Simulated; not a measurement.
C$_{7}$H$_{17}$B: geometry relaxation (part 1 of 2)

- system: C$_{7}$H$_{17}$B
- method: RKS PBE0-D4/def2-TZVP

The geometry is a transition state displaced along its imaginary mode. The reaction was set up to form B1–C5 and C2–C6 and to break B1–C2 (atoms counted from 1 in the order of the input); sticks are drawn by distance alone. Figures and captions count atoms from 1; the log counts them from 0 in places.

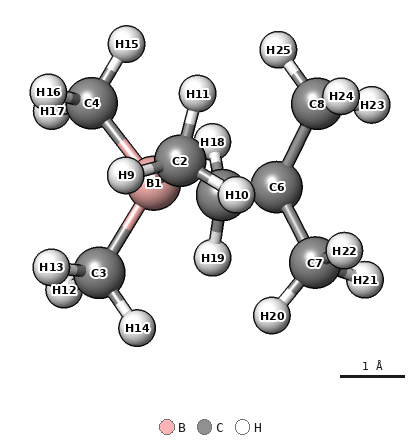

*The starting structure (ball-and-stick view, seen at a tilt; atoms are numbered from 1 in the order of the input).*

**Key numbers**

| quantity | value |
| --- | --- |
| outcome | converged |
| total energy | −8205.9249 eV |
| mean-field energy | −8205.4289 eV |
| dispersion energy | −0.4960 eV |
| SCF solution under orbital rotations | stable |
| largest force (length of the vector) at the end | 0.006 eV/Å |
| dipole moment | 0.71 D |
| hardware | 4 CPU threads and a GPU, shared host |
| wall time | 96 s (CPU time 2.5 min) |
| peak memory | 0.99 GiB |

**Input file**
```yaml
crystal:
  periodic: [false, false, false]
  atoms:
    - {symbol: B, position_ang: [0.375296, -0.419010, -0.559740]}
    - {symbol: C, position_ang: [1.476871, -0.057930, 0.492793]}
    - {symbol: C, position_ang: [0.782724, 0.237433, -2.032050]}
    - {symbol: C, position_ang: [0.429808, -2.083141, -0.638248]}
    - {symbol: C, position_ang: [-1.432595, -0.096134, -0.456587]}
    - {symbol: C, position_ang: [-0.947753, 0.554047, 0.592590]}
    - {symbol: C, position_ang: [-0.635807, 2.023138, 0.536687]}
    - {symbol: C, position_ang: [-0.963119, -0.048168, 1.972666]}
    - {symbol: H, position_ang: [2.421096, -0.171878, -0.029774]}
    - {symbol: H, position_ang: [1.436832, 0.970703, 0.942312]}
    - {symbol: H, position_ang: [1.402618, -0.734652, 1.360717]}
    - {symbol: H, position_ang: [0.235740, -0.110249, -2.919155]}
    - {symbol: H, position_ang: [1.838865, -0.019048, -2.218802]}
    - {symbol: H, position_ang: [0.748689, 1.334204, -2.047418]}
    - {symbol: H, position_ang: [0.064604, -2.559008, 0.280010]}
    - {symbol: H, position_ang: [1.497188, -2.353655, -0.701894]}
    - {symbol: H, position_ang: [-0.061533, -2.578385, -1.483838]}
    - {symbol: H, position_ang: [-1.960097, -1.036810, -0.297095]}
    - {symbol: H, position_ang: [-1.738618, 0.487794, -1.328948]}
    - {symbol: H, position_ang: [-0.239142, 2.338097, -0.427640]}
    - {symbol: H, position_ang: [-1.628496, 2.467111, 0.661788]}
    - {symbol: H, position_ang: [0.011533, 2.399377, 1.332823]}
    - {symbol: H, position_ang: [-1.964930, 0.241913, 2.316113]}
    - {symbol: H, position_ang: [-0.235945, 0.350423, 2.684852]}
    - {symbol: H, position_ang: [-0.913832, -1.136173, 1.967738]}
basis:
  gaussian: {orbitals: def2-TZVP}
hamiltonian: {xc: pbe0, dispersion: d4}
relax: {f_tol: 0.005, max_steps: 200}
```

Command:
```bash
dft run in.yaml --threads 4 --pin off --events-out ev --progress --plain --max-ram 66560MiB --backend cuda --devices 0, --max-vram 37GiB
```

**What the program printed**
```
Functional definition: PBE0
  name "PBE0"
  cite "Adamo & Barone, J. Chem. Phys. 110, 6158 (1999) doi:10.1063/1.478522"
  cite "Perdew, Burke & Ernzerhof, Phys. Rev. Lett. 77, 3865 (1996) doi:10.1103/PhysRevLett.77.3865"
  parent pbe
  parameter a = 0.25
  parameter kappa = 0.804
  parameter beta = 0.06672455060314922
  exchange = (1 - a)*pbe_x(kappa = kappa, mu = beta*pi^2/3) + a*exact_x
  correlation = pbe_c(beta = beta)
2177 factors; their error is unknown
mean field evaluation 1: about -8182.7658 eV, gradient 9.6e1 eV
mean field evaluation 2: about -8166.3888 eV, gradient 1.2e2 eV
mean field evaluation 4: about -8204.3348 eV, gradient 5.7e0 eV
mean field evaluation 8: about -8204.4181 eV, gradient 2.2e-1 eV
mean field evaluation 16: about -8204.3831 eV, gradient 8.3e-3 eV
mean field -8204.38309509 eV, -301.5055176139 hartree, gradient 1.7e-5 eV, S^2 0.000000; 0 other end points of the search recorded, 0 dependent functions left out
the calculation of the forces begins
reference -8204.38313592 eV, -301.5055191146 hartree; 32, 32 occupied and 318, 318 virtual orbitals, 2177 factors
relax step   1: F+E_penalty+E_count = -8204.94950056 eV  Δ(F+E_penalty+E_count) = +0.000e0 eV  max|allowed force component| = 2.651e0 eV/Å  Δτ_max = 0.0000 Å  (33 SCF iters, accepted)
these checks for a lower state are left out or cut short: starts, cluster_reference, orbital_swaps, neighbouring_geometries, increment
2177 factors; their error is unknown
mean field -8204.80427695 eV, -301.5209957620 hartree, gradient 1.9e-5 eV, S^2 0.000000; 0 other end points of the search recorded, 0 dependent functions left out
[... from here on the field's lines of each further geometry are left out, up to the last ...]
relax step   2: F+E_penalty+E_count = -8205.36964942 eV  Δ(F+E_penalty+E_count) = -4.201e-1 eV  max|allowed force component| = 9.593e-1 eV/Å  Δτ_max = 0.1934 Å  (32 SCF iters, accepted)
relax step   3: F+E_penalty+E_count = -8205.48091836 eV  Δ(F+E_penalty+E_count) = -1.113e-1 eV  max|allowed force component| = 7.953e-1 eV/Å  Δτ_max = 0.1141 Å  (32 SCF iters, accepted)
relax step   4: F+E_penalty+E_count = -8205.42086226 eV  Δ(F+E_penalty+E_count) = +6.006e-2 eV  max|allowed force component| = 1.523e0 eV/Å  Δτ_max = 0.2000 Å  (37 SCF iters, rejected (line search))
relax step   5: F+E_penalty+E_count = -8205.59250528 eV  Δ(F+E_penalty+E_count) = -1.116e-1 eV  max|allowed force component| = 4.568e-1 eV/Å  Δτ_max = 0.0972 Å  (33 SCF iters, accepted)
relax step   6: F+E_penalty+E_count = -8205.66107688 eV  Δ(F+E_penalty+E_count) = -6.857e-2 eV  max|allowed force component| = 5.821e-1 eV/Å  Δτ_max = 0.1000 Å  (31 SCF iters, accepted)
relax step   7: F+E_penalty+E_count = -8205.74949212 eV  Δ(F+E_penalty+E_count) = -8.842e-2 eV  max|allowed force component| = 4.116e-1 eV/Å  Δτ_max = 0.1461 Å  (32 SCF iters, accepted)
relax step   8: F+E_penalty+E_count = -8205.83518836 eV  Δ(F+E_penalty+E_count) = -8.570e-2 eV  max|allowed force component| = 3.623e-1 eV/Å  Δτ_max = 0.1949 Å  (30 SCF iters, accepted)
relax step   9: F+E_penalty+E_count = -8205.87857348 eV  Δ(F+E_penalty+E_count) = -4.339e-2 eV  max|allowed force component| = 3.832e-1 eV/Å  Δτ_max = 0.1992 Å  (30 SCF iters, accepted)
relax step  10: F+E_penalty+E_count = -8205.89124536 eV  Δ(F+E_penalty+E_count) = -1.267e-2 eV  max|allowed force component| = 8.900e-1 eV/Å  Δτ_max = 0.2000 Å  (29 SCF iters, accepted)
relax step  11: F+E_penalty+E_count = -8205.91643850 eV  Δ(F+E_penalty+E_count) = -2.519e-2 eV  max|allowed force component| = 2.488e-1 eV/Å  Δτ_max = 0.0697 Å  (31 SCF iters, accepted)
relax step  12: F+E_penalty+E_count = -8205.91318977 eV  Δ(F+E_penalty+E_count) = +3.249e-3 eV  max|allowed force component| = 1.517e-1 eV/Å  Δτ_max = 0.1036 Å  (31 SCF iters, rejected (line search))
relax step  13: F+E_penalty+E_count = -8205.91835103 eV  Δ(F+E_penalty+E_count) = -1.913e-3 eV  max|allowed force component| = 3.987e-2 eV/Å  Δτ_max = 0.0253 Å  (31 SCF iters, accepted)
relax step  14: F+E_penalty+E_count = -8205.91788523 eV  Δ(F+E_penalty+E_count) = +4.658e-4 eV  max|allowed force component| = 5.185e-2 eV/Å  Δτ_max = 0.0581 Å  (31 SCF iters, rejected (line search))
relax step  15: F+E_penalty+E_count = -8205.91870390 eV  Δ(F+E_penalty+E_count) = -3.529e-4 eV  max|allowed force component| = 1.621e-2 eV/Å  Δτ_max = 0.0251 Å  (32 SCF iters, accepted)
relax step  16: F+E_penalty+E_count = -8205.91877005 eV  Δ(F+E_penalty+E_count) = -6.615e-5 eV  max|allowed force component| = 1.115e-2 eV/Å  Δτ_max = 0.0093 Å  (33 SCF iters, accepted)
relax step  17: F+E_penalty+E_count = -8205.91884092 eV  Δ(F+E_penalty+E_count) = -7.087e-5 eV  max|allowed force component| = 7.675e-3 eV/Å  Δτ_max = 0.0085 Å  (31 SCF iters, accepted)
relax step  18: F+E_penalty+E_count = -8205.91927161 eV  Δ(F+E_penalty+E_count) = -4.307e-4 eV  max|allowed force component| = 5.644e-2 eV/Å  Δτ_max = 0.1105 Å  (29 SCF iters, accepted)
relax step  19: F+E_penalty+E_count = -8205.91958161 eV  Δ(F+E_penalty+E_count) = -3.100e-4 eV  max|allowed force component| = 3.402e-2 eV/Å  Δτ_max = 0.0105 Å  (33 SCF iters, accepted)
relax step  20: F+E_penalty+E_count = -8205.92067514 eV  Δ(F+E_penalty+E_count) = -1.094e-3 eV  max|allowed force component| = 3.996e-2 eV/Å  Δτ_max = 0.0641 Å  (31 SCF iters, accepted)
relax step  21: F+E_penalty+E_count = -8205.91740890 eV  Δ(F+E_penalty+E_count) = +3.266e-3 eV  max|allowed force component| = 1.752e-1 eV/Å  Δτ_max = 0.1774 Å  (30 SCF iters, rejected (line search))
relax step  22: F+E_penalty+E_count = -8205.92193361 eV  Δ(F+E_penalty+E_count) = -1.258e-3 eV  max|allowed force component| = 5.049e-2 eV/Å  Δτ_max = 0.0859 Å  (30 SCF iters, accepted)
relax step  23: F+E_penalty+E_count = -8205.92160137 eV  Δ(F+E_penalty+E_count) = +3.322e-4 eV  max|allowed force component| = 8.101e-2 eV/Å  Δτ_max = 0.0970 Å  (31 SCF iters, rejected (line search))
relax step  24: F+E_penalty+E_count = -8205.92281469 eV  Δ(F+E_penalty+E_count) = -8.811e-4 eV  max|allowed force component| = 3.379e-2 eV/Å  Δτ_max = 0.0479 Å  (31 SCF iters, accepted)
relax step  25: F+E_penalty+E_count = -8205.92351701 eV  Δ(F+E_penalty+E_count) = -7.023e-4 eV  max|allowed force component| = 2.785e-2 eV/Å  Δτ_max = 0.0480 Å  (32 SCF iters, accepted)
relax step  26: F+E_penalty+E_count = -8205.92376429 eV  Δ(F+E_penalty+E_count) = -2.473e-4 eV  max|allowed force component| = 6.769e-2 eV/Å  Δτ_max = 0.0729 Å  (31 SCF iters, accepted)
relax step  27: F+E_penalty+E_count = -8205.92419790 eV  Δ(F+E_penalty+E_count) = -4.336e-4 eV  max|allowed force component| = 3.698e-2 eV/Å  Δτ_max = 0.0118 Å  (32 SCF iters, accepted)
relax step  28: F+E_penalty+E_count = -8205.92437627 eV  Δ(F+E_penalty+E_count) = -1.784e-4 eV  max|allowed force component| = 2.455e-2 eV/Å  Δτ_max = 0.0032 Å  (33 SCF iters, accepted)
relax step  29: F+E_penalty+E_count = -8205.92439981 eV  Δ(F+E_penalty+E_count) = -2.354e-5 eV  max|allowed force component| = 2.406e-2 eV/Å  Δτ_max = 0.0046 Å  (33 SCF iters, accepted)
relax step  30: F+E_penalty+E_count = -8205.92467094 eV  Δ(F+E_penalty+E_count) = -2.711e-4 eV  max|allowed force component| = 6.386e-3 eV/Å  Δτ_max = 0.0297 Å  (31 SCF iters, accepted)
relax step  31: F+E_penalty+E_count = -8205.92477313 eV  Δ(F+E_penalty+E_count) = -1.022e-4 eV  max|allowed force component| = 9.307e-3 eV/Å  Δτ_max = 0.0364 Å  (31 SCF iters, accepted)
relax step  32: F+E_penalty+E_count = -8205.92480307 eV  Δ(F+E_penalty+E_count) = -2.994e-5 eV  max|allowed force component| = 4.233e-3 eV/Å  Δτ_max = 0.0228 Å  (33 SCF iters, accepted)
relax step  33: F+E_penalty+E_count = -8205.92481087 eV  Δ(F+E_penalty+E_count) = -7.798e-6 eV  max|allowed force component| = 2.537e-3 eV/Å  Δτ_max = 0.0053 Å  (33 SCF iters, accepted)
relax step  34: F+E_penalty+E_count = -8205.92481571 eV  Δ(F+E_penalty+E_count) = -4.840e-6 eV  max|allowed force component| = 6.179e-3 eV/Å  Δτ_max = 0.0095 Å  (32 SCF iters, accepted)
the calculation of the forces begins
reference -8205.42886505 eV, -301.5439489510 hartree; 32, 32 occupied and 318, 318 virtual orbitals, 2177 factors
relax step  35: F+E_penalty+E_count = -8205.92482255 eV  Δ(F+E_penalty+E_count) = -6.846e-6 eV  max|allowed force component| = 3.928e-3 eV/Å  Δτ_max = 0.0024 Å  (34 SCF iters, accepted)
```

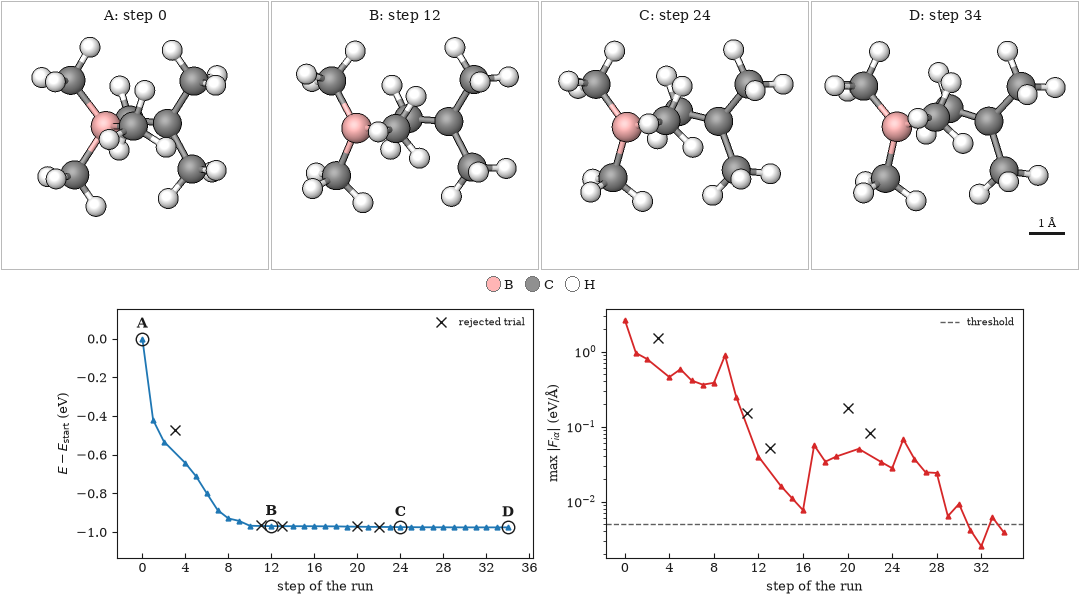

*Frames of the relaxation (ball-and-stick view, seen at a tilt) above the curves, on which the letters mark them (the first geometry is step 0 here and step 1 in the log).*

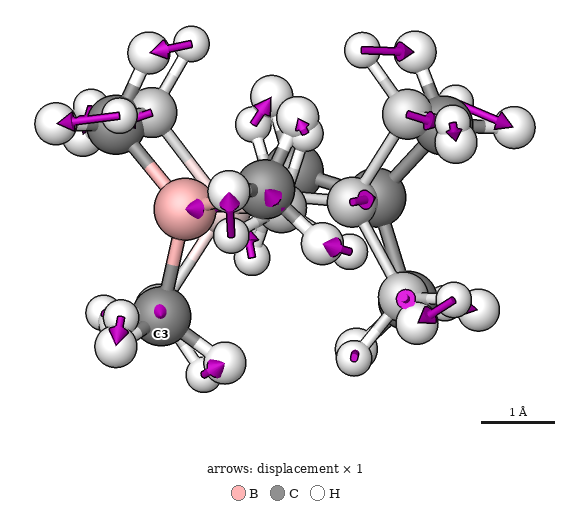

*Start (faint) and end (solid) with the displacements as pink arrows, at true length (ball-and-stick view, seen at a tilt). The two geometries are laid on each other by the best rigid fit.*

After 34 geometry steps the energy has fallen by 0.975 eV. Largest force component: 2.7 eV/Å at the start, 0.0039 eV/Å at the end. The line search rejected the trial steps at points 3, 11, 13, 20, 22 (counted from 0) and went back. The atom that moves furthest after the best rigid fit is H20 (1.07 Å). Largest moves by element: H 1.07 Å, B 0.86 Å, C 0.57 Å. Among the contacts that change: B1–C4 1.667 → 1.573 Å, B1–C3 1.663 → 1.572 Å, C2–H10 1.123 → 1.093 Å, C2–H9 1.085 → 1.100 Å. Among the angles that change: C2–B1–C4 103.8° → 119.4°, C2–B1–C3 109.4° → 119.5°, C3–B1–C4 110.1° → 119.9°. (Atoms are counted from 1 in the order of the input.)

```
2177 factors; their error is unknown
mean field -8205.42882214 eV, -301.5439473741 hartree, gradient 1.3e-5 eV, S^2 0.000000; 1 other end points of the search recorded, 0 dependent functions left out
the calculation of the forces begins
reference -8205.42886505 eV, -301.5439489510 hartree; 32, 32 occupied and 318, 318 virtual orbitals, 2177 factors
Total energy: -8205.92486546 eV, -301.5621766300 hartree
Atom 0 at     1.131656    -0.745067    -0.796676 Å, force     0.000305     0.000655    -0.000843 eV/Å
Atom 1 at     1.843270    -0.407679     0.564374 Å, force    -0.002283     0.002608    -0.000256 eV/Å
Atom 2 at     1.134374     0.316427    -1.956705 Å, force     0.000482    -0.001108    -0.000771 eV/Å
Atom 3 at     0.685167    -2.224575    -1.088291 Å, force    -0.002744     0.003471     0.002810 eV/Å
Atom 4 at    -1.786738    -0.205155    -0.137656 Å, force    -0.000535     0.000247    -0.001464 eV/Å
Atom 5 at    -1.423286     0.702962     0.764859 Å, force     0.000308    -0.001106    -0.000253 eV/Å
Atom 6 at    -1.149281     2.124671     0.395944 Å, force    -0.001045     0.002360     0.000690 eV/Å
Atom 7 at    -1.268245     0.366313     2.212432 Å, force    -0.001113     0.000507     0.001359 eV/Å
Atom 8 at     2.895034    -0.711116     0.454229 Å, force     0.001962    -0.001381     0.000526 eV/Å
Atom 9 at     1.858516     0.655732     0.816025 Å, force     0.000204     0.000241    -0.000032 eV/Å
Atom 10 at     1.456562    -0.973881     1.415111 Å, force     0.000298    -0.000896    -0.000043 eV/Å
Atom 11 at     0.411054     0.120610    -2.751579 Å, force    -0.000339     0.000597    -0.000252 eV/Å
Atom 12 at     2.129496     0.271330    -2.424288 Å, force    -0.000684     0.000237     0.001403 eV/Å
Atom 13 at     1.017343     1.345945    -1.609457 Å, force    -0.000249    -0.000370    -0.000142 eV/Å
Atom 14 at     0.405497    -2.792502    -0.197885 Å, force    -0.000172    -0.001475     0.002452 eV/Å
Atom 15 at     1.559874    -2.736679    -1.516908 Å, force     0.003928    -0.002763    -0.002701 eV/Å
Atom 16 at    -0.108965    -2.310565    -1.833566 Å, force    -0.000891     0.000349    -0.002102 eV/Å
Atom 17 at    -1.988946    -1.232135     0.144226 Å, force    -0.000051    -0.000540    -0.000249 eV/Å
Atom 18 at    -1.907104     0.053933    -1.183506 Å, force    -0.000220    -0.000601     0.000720 eV/Å
Atom 19 at    -1.293875     2.303561    -0.669688 Å, force    -0.000094     0.000176    -0.000311 eV/Å
Atom 20 at    -1.804590     2.801849     0.953820 Å, force     0.000501    -0.000911    -0.000820 eV/Å
Atom 21 at    -0.121935     2.400348     0.657414 Å, force     0.001477     0.000338     0.000228 eV/Å
Atom 22 at    -1.956093     0.961827     2.822060 Å, force     0.000566    -0.000441    -0.000240 eV/Å
Atom 23 at    -0.257274     0.603067     2.559089 Å, force     0.000503     0.000237     0.000196 eV/Å
Atom 24 at    -1.461516    -0.689224     2.406521 Å, force    -0.000116    -0.000433     0.000094 eV/Å
Dipole moment:    -0.018711     0.099640     0.106822 e Å
```

Hardware: one NVIDIA H100 GPU, with 4 threads of AMD EPYC 7R13. The machine and GPU were shared with other jobs. The program was a development build.
